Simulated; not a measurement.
# PtSeS seen along its three axes

PtSeS (space group P3m1, No. 156), a = 3.652 Å and c = 4.628 Å. Cell and atoms were relaxed with LDA.

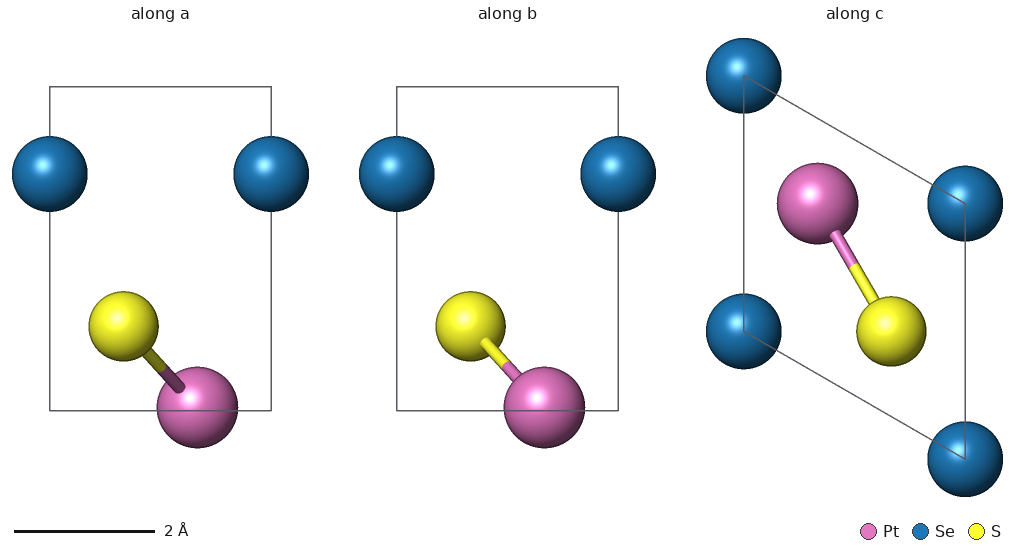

Down c the outline of the cell is a rhombus with angles of 60° and 120°, 3.65 Å on a side. The other two views show the cell's height c = 4.63 Å.

Atoms that lie behind one another merge in such a view: the 6 balls drawn show at 4 places down a, 4 places down b and 6 places down c.

The run says nothing on whether this crystal structure is the stable one.

Cost of the run (cell relaxation, LDA, PtSeS, 3 atoms, k-mesh 15×15×10, cutoff 420 eV): 86 s of wall time on 2 threads of Arm Neoverse V1, shared host.
